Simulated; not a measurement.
**Si2C: what a guessed cell relaxes into**

The task: take a trial cell of Si2C to zero force and stress.

Program: an electronic-structure code. Level of theory: DFT PBE, scalar-relativistic, plane waves, PAW. These are calculated values, not measurements.

### 1 The structure to begin with

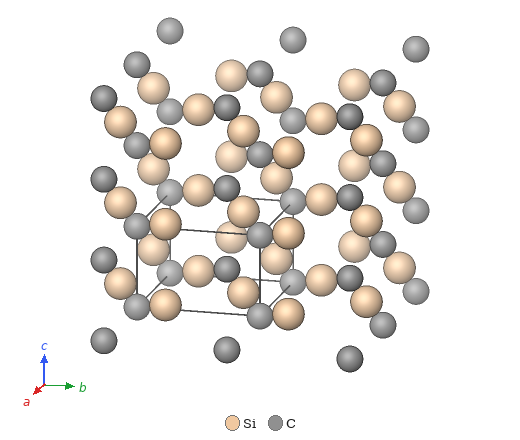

The starting structure, seen slightly off an axis (silicon light orange, carbon grey). 2×2×3 cells are drawn. Atoms on the faces are drawn again on the opposite ones.

Coordinates:

```xyz
3
Lattice="3.9665 0.0000 0.0000 0.0000 3.9665 0.0000 0.0000 0.0000 2.6155" Properties=species:S:1:pos:R:3 pbc="T T T"
Si    1.9833    0.0000    1.3078
Si    0.0000    1.9833    1.3078
C     0.0000    0.0000    0.0000
```

Recipe of the guess: species swapped into a database cell of Hg2Rh (P4/mmm, No. 123), with Si on the Hg sites and C on the Rh sites. Lengths come from tabulated atomic sizes and are only a guess.

### 2 Probe: one point on a coarse mesh

File input.yaml:

```yaml
crystal:
  lattice:
    - [3.96651162, 0.0, 0.0]
    - [0.0, 3.96651162, 0.0]
    - [0.0, 0.0, 2.61553625]
  atoms:
    - { symbol: Si, position: [0.5, 0.0, 0.5] }
    - { symbol: Si, position: [0.0, 0.5, 0.5] }
    - { symbol: C, position: [0.0, 0.0, 0.0] }
basis:
  ecutwfc: 420
kpoints:
  mp_grid: { grid: [4, 4, 6] }
hamiltonian:
  xc: pbe
scf:
  occupations: { method: gaussian, width: 0.1 }
  lower_state_search: "off"
output:
  forces: true
  stress: true
  eigenvalues: true
```

Launch:

```bash
$ dft run input.yaml --threads 1 --pin off --max-ram 2560MiB --backend cpu --events-out ev --progress --plain --runs-dir out
```

The log of the run (excerpt; [...] marks lines left out):

```text
[...]
SCF converged after 6 iterations
Free energy (F): -1517.797235 eV
[...]
E sigma→0 (E₀):  -1517.792731 eV
Entropy (-TS):   -0.009007 eV (-3.002 meV/atom)
Fermi energy:    8.630813 eV
[...]
--- Forces (eV/Å), atoms counted from 1 ---
  atom   1  Si    -0.00000000     0.00000000     0.00000000
  atom   2  Si     0.00000000     0.00000000     0.00000000
  atom   3  C     -0.00000000    -0.00000000     0.00000000
[...]
--- Stress (GPa, compression-positive) ---
      -17.853763       0.000000       0.000000
        0.000000     -17.853763       0.000000
        0.000000       0.000000       6.229093
  P = ⅓ Tr σ = -9.8261 GPa (-98.261 kbar)
--- Band table (eV; the first three rows and the last of 24) ---
  k-point 0: bands = ["-6.2039", "2.7674", "2.7674", "3.0212", "3.3657", "9.8778", "10.9633", "10.9633", "14.3412", "14.8360", "16.3472", "18.5614", "18.8007", "18.8007"]
[...]
```

Run time: 1.2 s. Hardware: 1 thread of Arm Neoverse V2, shared host; peak memory 0.27 GiB.

The probe gives pressure -9.8 GPa, largest force 0.00 eV/Å, gap on this mesh none (metal). A guess like this is first relaxed loosely on the coarse mesh.

### 3 Spin check on a coarse mesh

input.yaml, as its differences from that of step 2:

```diff
@@ -8,3 +8,3 @@
     - { symbol: Si, position: [0.0, 0.5, 0.5] }
-    - { symbol: C, position: [0.0, 0.0, 0.0] }
+    - { symbol: C, position: [0.0, 0.0, 0.0], spin: 1.0 }
 basis:
@@ -22 +22,4 @@
   eigenvalues: true
+  populations: true
+magnetization:
+  spin_polarized: true
```

Launch:

```bash
$ dft run input.yaml --threads 1 --pin off --max-ram 2560MiB --backend cpu --events-out ev --progress --plain --runs-dir out
```

The log of the run (excerpt; [...] marks lines left out):

```text
[...]
SCF converged after 18 iterations
Magnetization: -0.0000 μB (6.0000 up, 6.0000 down)
Absolute magnetization: 0.0000 μB (∫|ρ↑−ρ↓|, with the PAW one-centre terms)
Spin contamination: 0.0000 ħ² per cell (⟨S²⟩ above its minimum at these occupations)
[...]
        0.000000       0.000000       6.229077
  P = ⅓ Tr σ = -9.8261 GPa (-98.261 kbar)
--- Band table (eV; the first three rows and the last of 48) ---
  k-point 0 ↑: bands = ["-6.2039", "2.7674", "2.7674", "3.0212", "3.3657", "9.8778", "10.9633", "10.9633", "14.3412", "14.8360", "16.3472"]
[...]
--- Löwdin populations: 3 sites ---
  site symbol       q [e]    m [muB]
     0     Si      3.5992    -0.0000
     1     Si      3.5992    -0.0000
     2      C      4.6042    -0.0000
  spilling = 0.016445 (of n_electrons = 12.000000)
```

It took 3.7 s on 1 thread of Arm Neoverse V2, shared host; peak memory 0.27 GiB.

Per atom:

| atom | Löwdin electrons |
| --- | --- |
| Si1 | 3.60 |
| Si2 | 3.60 |
| C3 | 4.60 |

The Löwdin counts miss 0.20 of the 12 electrons, which the atomic orbitals do not span, so they are no charges.

The same cell is solved with trial moments on C. The largest site moment that stays is 0.00 μB and the cell's total 0.00 μB. The workflow keeps spin only above 0.25 μB on a site, so the next run goes without spin.

### 4 A loose first relaxation

input.yaml, as its differences from that of step 3:

```diff
@@ -8,3 +8,3 @@
     - { symbol: Si, position: [0.0, 0.5, 0.5] }
-    - { symbol: C, position: [0.0, 0.0, 0.0], spin: 1.0 }
+    - { symbol: C, position: [0.0, 0.0, 0.0] }
 basis:
@@ -22,4 +22,6 @@
   eigenvalues: true
-  populations: true
-magnetization:
-  spin_polarized: true
+relax:
+  adjacent_minimum: "off"
+  f_tol: 0.04
+  max_steps: 70
+  cell: { stress_tol: 0.4 }
```

Launch:

```bash
$ dft run input.yaml --threads 1 --pin off --max-ram 2560MiB --backend cpu --events-out ev --progress --plain --runs-dir out
```

The log of the run:

```text
Warning: RAYON_NUM_THREADS=1 ignored (pool sized by the plan → 1); use --threads N
Engine: dft, aarch64-unknown-linux-gnu
Pseudopotentials: kind: paw
Pseudopotential: Si, paw, valence charge 4, recommended cutoff 420 eV (normal), Si.paw
Pseudopotential: C, paw, valence charge 4, recommended cutoff 420 eV (normal), C.paw
Functional definition: PBE
  parameter kappa = 0.804
  parameter beta = 0.06672455060314922
  exchange = pbe_x(kappa = kappa, mu = beta*pi^2/3)
  correlation = pbe_c(beta = beta)
Crystal: 3 atoms, lattice volume = 41.151 Å³
Basis set: ecut = 420 eV, 809 PW (Γ), exchange–correlation on 54×54×36 points (8 copies of the dense FFT grid, shifted against one another)
Bands: 10, of which v1, the nominal top of the filled ones, is band 6 counted from 1 (5 counted from 0)
Symmetry: 16 space group operations
Space group: P4/mmm (ITA 123), of the structure as read, at distance tolerance 3.5e-5 Å
k-points: 24 of 96
Non-local potential: Si, projectors of the file, l = 0: 2, l = 1: 2, l = 2: 2
Non-local potential: C, projectors of the file, l = 0: 2, l = 1: 2, l = 2: 1
PAW form: soft (Blöchl's): semilocal exchange-correlation on the pseudo side does not see the compensation charge
PAW one-centre angular grid: Si, 110 points (default); XC on 64 Gauss nodes
PAW one-centre angular grid: C, 110 points (default); XC on 64 Gauss nodes
Initial density: superposition of atomic densities (neutral atoms: chi_scale 0, normalization atom), corrected by the library's trained network
Initial wavefunctions: pseudopotential atomic-orbital guess
Functional: x = pbe(κ = 0.804, μ = 0.2195149727645171), c = pbe(β = 0.06672455060314922)
SCF iter   1: F=—  HF=-1517.797222 eV  |F-HF|=—  |Δ(HF+E_count)|=         —  Δρ=3.57e-3  dr2=4.44e-3  ethr=1.77e-3  ⟨swp⟩=5.0  Hψ=3730  notcnv=0  defer=1
automatic band count: the SCF goes on with 14 bands, as 10 were too few: the levels above may hold too much charge
preconditioner: auto → none  [insulator: Δε(μ)=0.103 eV  Ē_g=11.615 eV  σ=0.100 eV  W_gap=0.51  n_scr=4 (ndim 8)  ℏωp=20.1 eV  f_vac=0.000  D(μ)=1.78/eV (n_scr^D=10)  ε∞_Penn≈4.0]
SCF iter   2: F=—  HF=-1517.797054 eV  |F-HF|=—  |Δ(HF+E_count)|=   1.68e-4  Δρ=1.63e-3  dr2=7.62e-4  ethr=3.70e-5  ⟨swp⟩=1.1  Hψ=536  notcnv=0  defer=7
SCF iter   3: F=—  HF=-1517.797195 eV  |F-HF|=—  |Δ(HF+E_count)|=   1.41e-4  Δρ=1.85e-4  dr2=9.86e-6  ethr=6.35e-6  ⟨swp⟩=2.3  Hψ=395  notcnv=0  defer=7
SCF iter   4: F=—  HF=-1517.797235 eV  |F-HF|=—  |Δ(HF+E_count)|=   3.93e-5  Δρ=2.57e-5  dr2=2.51e-7  ethr=8.21e-8  ⟨swp⟩=2.5  Hψ=428  notcnv=0  defer=7
iter 5 did not close the SCF: its close was put off for the readings that it lacked (scf_convergence_deferred on its scf_iter line)
SCF iter   5: F=-1517.797235 eV  HF=-1517.797235 eV  |F-HF|=4.45e-9  |Δ(HF+E_count)|=   1.18e-7  Δρ=3.90e-6  dr2=3.66e-9  ethr=2.09e-9  ⟨swp⟩=2.7  Hψ=439  notcnv=0  defer=7
SCF iter   6: F=-1517.797235 eV  HF=-1517.797235 eV  |F-HF|=8.94e-11  |Δ(HF+E_count)|=   4.72e-9  Δρ=5.31e-7  dr2=8.99e-11  ethr=3.05e-11  ⟨swp⟩=5.2  Hψ=1426  notcnv=0
SCF 1 converged in 6 iterations: F = -1517.797235 eV  dr2 = 8.99e-11
relax step   1: F+E_penalty+E_count = -1517.79723487 eV  Δ(F+E_penalty+E_count) = +0.000e0 eV  max|allowed force component| = 2.367e-30 eV/Å  Δτ_max = 0.0000 Å  P = -9.826 GPa  Ω = 41.151 Å³  (6 SCF iters, dr2 threshold 1.00e-7 eV, accepted)
Crystal: 3 atoms, lattice volume = 38.329 Å³
Basis set: ecut = 420 eV, 745 PW (Γ), exchange–correlation on 54×54×36 points (8 copies of the dense FFT grid, shifted against one another)
Bands: 14, of which v1, the nominal top of the filled ones, is band 6 counted from 1 (5 counted from 0)
Initial density: handed on by an earlier stage of this run
Initial wavefunctions: those handed on with the density
iter 1 solved again at ethr=5.57e-4 eV; its pass at ethr=3.10e-3 eV (dr2=6.68e-2 eV) is discarded
SCF iter   1: F=—  HF=-1518.256354 eV  |F-HF|=—  |Δ(HF+E_count)|=         —  Δρ=1.13e-2  dr2=6.84e-2  ethr=5.57e-4  ⟨swp⟩=1.5  Hψ=2440  notcnv=0
preconditioner: auto → none  [insulator: Δε(μ)=0.141 eV  Ē_g=12.220 eV  σ=0.100 eV  W_gap=0.68  n_scr=4 (ndim 8)  ℏωp=20.8 eV  f_vac=0.000  D(μ)=1.46/eV (n_scr^D=10)  ε∞_Penn≈3.9]
SCF iter   2: F=—  HF=-1518.240196 eV  |F-HF|=—  |Δ(HF+E_count)|=   1.62e-2  Δρ=3.60e-3  dr2=6.18e-3  ethr=5.57e-4  ⟨swp⟩=1.0  Hψ=336  notcnv=0
SCF iter   3: F=—  HF=-1518.239088 eV  |F-HF|=—  |Δ(HF+E_count)|=   1.11e-3  Δρ=6.61e-4  dr2=1.83e-4  ethr=5.15e-5  ⟨swp⟩=1.2  Hψ=364  notcnv=0
SCF iter   4: F=—  HF=-1518.239116 eV  |F-HF|=—  |Δ(HF+E_count)|=   2.81e-5  Δρ=9.73e-5  dr2=2.59e-6  ethr=1.53e-6  ⟨swp⟩=2.1  Hψ=450  notcnv=0
iter 5 did not close the SCF: its close was put off for the readings that it lacked (scf_convergence_deferred on its scf_iter line)
SCF iter   5: F=-1518.239117 eV  HF=-1518.239117 eV  |F-HF|=2.69e-9  |Δ(HF+E_count)|=   8.60e-7  Δρ=1.62e-5  dr2=7.29e-8  ethr=2.16e-8  ⟨swp⟩=2.3  Hψ=476  notcnv=0
SCF iter   6: F=-1518.239117 eV  HF=-1518.239117 eV  |F-HF|=5.68e-10  |Δ(HF+E_count)|=   2.88e-8  Δρ=2.22e-6  dr2=7.85e-10  ethr=6.08e-10  ⟨swp⟩=2.4  Hψ=1222  notcnv=0
SCF 2 converged in 6 iterations: F = -1518.239117 eV  dr2 = 7.85e-10
relax step   2: F+E_penalty+E_count = -1518.23911682 eV  Δ(F+E_penalty+E_count) = -4.419e-1 eV  max|allowed force component| = 5.341e-31 eV/Å  Δτ_max = 0.0000 Å  P = -6.632 GPa  Ω = 38.329 Å³  energy of the carried Pulay correction = +2.344e-3 eV  (6 SCF iters, dr2 threshold 3.00e-7 eV, accepted)
Crystal: 3 atoms, lattice volume = 35.997 Å³
Basis set: ecut = 420 eV, 717 PW (Γ), exchange–correlation on 54×54×36 points (8 copies of the dense FFT grid, shifted against one another)
iter 1 solved again at ethr=1.04e-3 eV; its pass at ethr=3.10e-3 eV (dr2=1.24e-1 eV) is discarded
SCF iter   1: F=—  HF=-1518.885555 eV  |F-HF|=—  |Δ(HF+E_count)|=         —  Δρ=1.70e-2  dr2=1.27e-1  ethr=1.04e-3  ⟨swp⟩=1.5  Hψ=2490  notcnv=0
preconditioner: auto → none  [metal: Δε(μ)=0.083 eV  Ē_g=12.851 eV  σ=0.100 eV  W_gap=0.43  n_scr=6 (ndim 8)  ℏωp=21.4 eV  f_vac=0.000  D(μ)=1.33/eV (n_scr^D=10)]
SCF iter   2: F=—  HF=-1518.853496 eV  |F-HF|=—  |Δ(HF+E_count)|=   3.21e-2  Δρ=6.77e-3  dr2=1.67e-2  ethr=1.04e-3  ⟨swp⟩=2.0  Hψ=462  notcnv=0
SCF iter   3: F=—  HF=-1518.850093 eV  |F-HF|=—  |Δ(HF+E_count)|=   3.40e-3  Δρ=1.07e-3  dr2=2.46e-4  ethr=1.39e-4  ⟨swp⟩=1.8  Hψ=423  notcnv=0
SCF iter   4: F=—  HF=-1518.850136 eV  |F-HF|=—  |Δ(HF+E_count)|=   4.34e-5  Δρ=1.20e-4  dr2=2.37e-6  ethr=2.05e-6  ⟨swp⟩=1.8  Hψ=470  notcnv=0
iter 5 did not close the SCF: its close was put off for the readings that it lacked (scf_convergence_deferred on its scf_iter line)
SCF iter   5: F=-1518.850137 eV  HF=-1518.850137 eV  |F-HF|=3.07e-9  |Δ(HF+E_count)|=   1.15e-6  Δρ=5.86e-6  dr2=1.28e-8  ethr=1.98e-8  ⟨swp⟩=2.4  Hψ=445  notcnv=0
SCF iter   6: F=-1518.850137 eV  HF=-1518.850137 eV  |F-HF|=2.26e-10  |Δ(HF+E_count)|=   1.18e-9  Δρ=1.33e-6  dr2=2.67e-10  ethr=1.07e-10  ⟨swp⟩=3.2  Hψ=1378  notcnv=0
SCF 3 converged in 6 iterations: F = -1518.850137 eV  dr2 = 2.67e-10
relax step   3: F+E_penalty+E_count = -1518.85013735 eV  Δ(F+E_penalty+E_count) = -6.110e-1 eV  max|allowed force component| = 9.861e-32 eV/Å  Δτ_max = 0.0000 Å  P = -4.271 GPa  Ω = 35.997 Å³  energy of the carried Pulay correction = +4.399e-3 eV  (6 SCF iters, dr2 threshold 3.00e-7 eV, accepted)
[... 12 lines left out ...]
relax step   4: F+E_penalty+E_count = -1518.90012167 eV  Δ(F+E_penalty+E_count) = -4.998e-2 eV  max|allowed force component| = 6.574e-32 eV/Å  Δτ_max = 0.0000 Å  P = +8.553 GPa  Ω = 33.612 Å³  energy of the carried Pulay correction = +6.639e-3 eV  (6 SCF iters, dr2 threshold 3.00e-7 eV, accepted)
[... 12 lines left out ...]
relax step   5: F+E_penalty+E_count = -1518.95583811 eV  Δ(F+E_penalty+E_count) = -5.572e-2 eV  max|allowed force component| = 1.150e-31 eV/Å  Δτ_max = 0.0000 Å  P = -1.099 GPa  Ω = 35.494 Å³  energy of the carried Pulay correction = +4.838e-3 eV  (6 SCF iters, dr2 threshold 3.00e-7 eV, accepted)
[... 12 lines left out ...]
relax step   6: F+E_penalty+E_count = -1518.96028412 eV  Δ(F+E_penalty+E_count) = -4.446e-3 eV  max|allowed force component| = 2.630e-31 eV/Å  Δτ_max = 0.0000 Å  P = -0.312 GPa  Ω = 35.374 Å³  energy of the carried Pulay correction = +4.945e-3 eV  (6 SCF iters, dr2 threshold 3.00e-7 eV, accepted)
[... 13 lines left out ...]
relax step   7: F+E_penalty+E_count = -1518.96374335 eV  Δ(F+E_penalty+E_count) = -3.459e-3 eV  max|allowed force component| = 1.972e-31 eV/Å  Δτ_max = 0.0000 Å  P = -0.255 GPa  Ω = 35.374 Å³  stress off target by 4.49e-1 GPa  SCF on the basis re-selected at this cell (its energy is not comparable with the rows above)  (6 SCF iters)
[... 14 lines left out ...]
relax step   8: F+E_penalty+E_count = -1518.96387676 eV  Δ(F+E_penalty+E_count) = -1.334e-4 eV  max|allowed force component| = 1.150e-31 eV/Å  Δτ_max = 0.0000 Å  P = -0.011 GPa  Ω = 35.324 Å³  energy of the carried Pulay correction = +4.376e-5 eV  (6 SCF iters, dr2 threshold 3.00e-7 eV, accepted)
iter 1 solved again at ethr=4.50e-8 eV; its pass at ethr=3.10e-3 eV (dr2=5.40e-6 eV) is discarded
SCF iter   1: F=—  HF=-1518.963799 eV  |F-HF|=—  |Δ(HF+E_count)|=         —  Δρ=4.50e-6  dr2=1.71e-9  ethr=4.50e-8  ⟨swp⟩=3.0  Hψ=2925  notcnv=0
preconditioner: auto → none  [insulator: Δε(μ)=0.127 eV  Ē_g=13.026 eV  σ=0.100 eV  W_gap=0.62  n_scr=6 (ndim 8)  ℏωp=21.6 eV  f_vac=0.000  D(μ)=1.32/eV (n_scr^D=10)  ε∞_Penn≈3.8]
SCF iter   2: F=—  HF=-1518.963843 eV  |F-HF|=—  |Δ(HF+E_count)|=   4.37e-5  Δρ=2.34e-6  dr2=4.43e-10  ethr=1.42e-11  ⟨swp⟩=3.3  Hψ=605  notcnv=0
iter 3 did not close the SCF: its close was put off for the readings that it lacked (scf_convergence_deferred on its scf_iter line)
SCF iter   3: F=-1518.963843 eV  HF=-1518.963843 eV  |F-HF|=3.22e-10  |Δ(HF+E_count)|=  7.19e-10  Δρ=1.28e-6  dr2=1.03e-10  ethr=3.69e-12  ⟨swp⟩=1.0  Hψ=336  notcnv=0
iter 4 did not close the SCF: its close was put off for the readings that it lacked (scf_convergence_deferred on its scf_iter line)
SCF iter   4: F=-1518.963843 eV  HF=-1518.963843 eV  |F-HF|=1.14e-12  |Δ(HF+E_count)|=  3.37e-10  Δρ=9.93e-8  dr2=7.27e-13  ethr=1.00e-12  ⟨swp⟩=2.5  Hψ=488  notcnv=0
iter 5 did not close the SCF: its close was put off for the readings that it lacked (scf_convergence_deferred on its scf_iter line)
SCF iter   5: F=-1518.963843 eV  HF=-1518.963843 eV  |F-HF|=2.27e-13  |Δ(HF+E_count)|=  2.05e-12  Δρ=1.07e-8  dr2=1.52e-14  ethr=1.00e-12  ⟨swp⟩=1.0  Hψ=336  notcnv=0
iter 6 did not close the SCF: its close was put off for the readings that it lacked (scf_convergence_deferred on its scf_iter line)
SCF iter   6: F=-1518.963843 eV  HF=-1518.963843 eV  |F-HF|=2.27e-13  |Δ(HF+E_count)|=  2.27e-13  Δρ=3.37e-9  dr2=1.74e-15  ethr=1.00e-12  ⟨swp⟩=1.0  Hψ=336  notcnv=0
SCF iter   7: F=-1518.963843 eV  HF=-1518.963843 eV  |F-HF|=0.00e0  |Δ(HF+E_count)|=    0.00e0  Δρ=1.49e-9  dr2=3.33e-16  ethr=1.00e-12  ⟨swp⟩=1.0  Hψ=768  notcnv=0
SCF 9 converged in 7 iterations: F = -1518.963843 eV  dr2 = 3.33e-16
relax step   9: F+E_penalty+E_count = -1518.96384260 eV  Δ(F+E_penalty+E_count) = +3.416e-5 eV  max|allowed force component| = 6.574e-32 eV/Å  Δτ_max = 0.0000 Å  P = -0.013 GPa  Ω = 35.324 Å³  stress off target by 4.06e-2 GPa  SCF on the basis re-selected at this cell (its energy is not comparable with the rows above)  (7 SCF iters)
basis re-selected at this cell: Δ(F+E_penalty+E_count) = +3.416e-5 eV, ΔP = -0.002 GPa vs the last step (what re-selecting the basis moved, of the pressure what is left beyond the Pulay correction that the steps carried, after the strain that the cell walked since its last selection, with what the two solves' SCF thresholds leave and, on support functions, any second-order correction that the steps lacked; it is no measure of the basis error at this ecutwfc). This SCF's stress stands 4.06e-2 GPa from its target on what of the cell is left free (relax.cell.stress_tol is 4.00e-1 GPa) and its largest allowed force component is 6.57e-32 eV/Å (relax.f_tol is 4.00e-2 eV/Å): within both
SCF converged after 7 iterations
Free energy (F): -1518.963843 eV
Harris-Foulkes:  -1518.963843 eV  (|F-HF|=0.00e0)
Internal energy: -1518.957239 eV  (E = F + TS)
E sigma→0 (E₀):  -1518.960541 eV
Entropy (-TS):   -0.006603 eV (-2.201 meV/atom)
Fermi energy:    11.179989 eV
--- Per-component energies (eV) ---
  E_band       = 51.638606
  E_kinetic    = 168.790092
  E_local      = -93.947772  (includes V_loc(G=0)·N_el)
  E_nonlocal   = 77.646342
  E_hartree    = 31.835200
  E_xc         = -160.044306
  E_vxc        = -155.241716  (∫ρ·V_xc dr)
  E_paw        = -1122.642884  (= ΣΔE_a)
  E_vpaw       = -9.278761  (= ΣTr[D̂ρ^β])
  E_aug_tail   = 0.000020  (compensation charges beyond the density's cutoff)
  E_ewald      = -420.593932
  E_smearing   = -0.006603  (= −TS)
  E_closure    = -0.000000  (closes the sum)
  Σ components = -1518.963843   (vs F -1518.963843, Δ=0.00e0)
--- Forces (eV/Å), atoms counted from 1 ---
  atom   1  Si     0.00000000     0.00000000     0.00000000
  atom   2  Si     0.00000000     0.00000000     0.00000000
  atom   3  C      0.00000000     0.00000000     0.00000000
  max |Σ_I F_I| component: 9.86e-32 eV/Å
--- Stress (GPa, compression-positive) ---
        0.001251       0.000000       0.000000
        0.000000       0.001251       0.000000
        0.000000       0.000000      -0.040618
  P = ⅓ Tr σ = -0.0127 GPa (-0.127 kbar)
--- Band table (eV; the first three rows and the last of 24) ---
  k-point 0: bands = ["-5.4493", "5.1771", "5.1771", "6.1381", "8.0252", "8.2548", "13.5535", "14.7846", "14.7846", "17.9413", "18.6179", "20.1302", "20.4243", "21.6962"]
  k-point 1: bands = ["-5.0160", "4.4651", "5.5871", "5.5871", "7.7923", "8.7026", "13.8952", "13.8952", "15.4951", "17.4917", "18.2556", "18.3519", "19.5710", "19.5710"]
  k-point 2: bands = ["-3.7261", "1.2309", "6.7948", "6.7948", "8.7346", "10.0204", "11.4655", "11.4655", "13.4663", "15.1118", "19.0229", "19.6564", "19.6564", "21.0888"]
  k-point 23: bands = ["0.4067", "2.0952", "4.7043", "4.7043", "5.0588", "5.0588", "6.1067", "11.6535", "19.0486", "19.0486", "19.7019", "24.5013", "25.1965", "26.4358"]
--- Relaxed structure (7 steps of the walk, 7 accepted, 2 SCFs on fresh bases) ---
  F+E_penalty+E_count = -1518.96384260 eV   max|allowed force component| = 6.574e-32 eV/Å   (the final SCF, on the basis selected at the relaxed cell)
  cell:  # Å, volume = 35.3242 Å³
    - [3.46787531810198, -5.338146275432402e-33, 0.0]
    - [-5.338146275432402e-33, 3.4678753181019797, 0.0]
    - [0.0, 0.0, 2.9372815807280697]
  atoms:
    - { symbol: Si, position: [0.5, -9.718458376271072e-35, 0.49999999999999994] }
    - { symbol: Si, position: [1.126107842181824e-33, 0.5, 0.49999999999999994] }
    - { symbol: C, position: [-1.7235248313213613e-34, 1.4441561973407407e-34, 0.0] }
```

It took 9 s on 1 thread of Arm Neoverse V2, shared host; peak memory 0.28 GiB.

The steps of the relaxation:

```csv
step,E - E(step 1) (eV/cell),largest force component (eV/Å),pressure (GPa),volume (Å³)
1,0.0000,0.0000,-9.83,41.15
2,-0.4419,0.0000,-6.63,38.33
3,-1.0529,0.0000,-4.27,36.00
4,-1.1029,0.0000,8.55,33.61
5,-1.1586,0.0000,-1.10,35.49
6,-1.1630,0.0000,-0.31,35.37
7,-1.1665,0.0000,-0.26,35.37
8,-1.1666,0.0000,-0.01,35.32
9,-1.1666,0.0000,-0.01,35.32
```

Step 1 is the start. Steps 7, 9 each repeat the geometry before them on a plane-wave basis chosen anew, so the energy can jump there without any move.

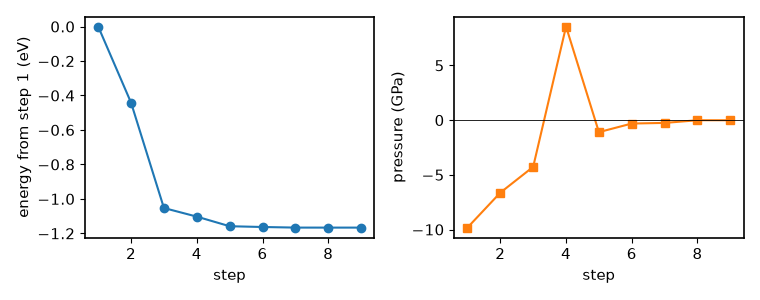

Energy and pressure along the relaxation.

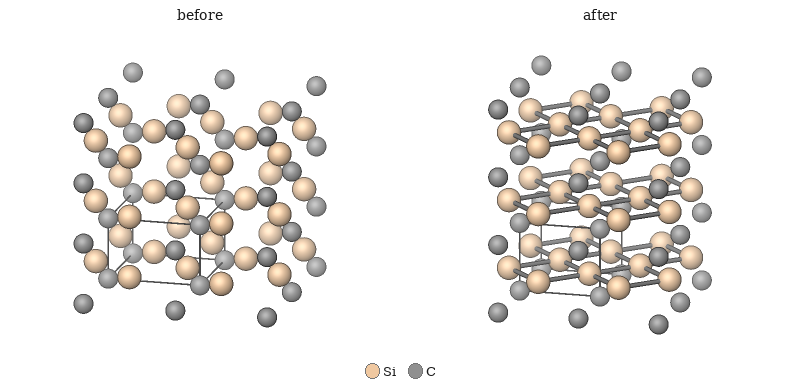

The structure before (left) and after (right) the relaxation, drawn at the same scale.

|  | before | after | change |
| --- | --- | --- | --- |
| a (Å) | 3.967 | 3.468 | -12.6 % |
| b (Å) | 3.967 | 3.468 | -12.6 % |
| c (Å) | 2.616 | 2.937 | +12.3 % |
| volume (Å³/atom) | 13.72 | 11.77 | -14.2 % |
| shortest distance (Å) | 2.376 | 2.272 | -4.3 % |
| space group (0.01 Å) | P4/mmm | P4/mmm | same |

The run keeps the 16 symmetry operations of the start, so it could not have lowered the symmetry.

(Continued in part 2 of 3.)
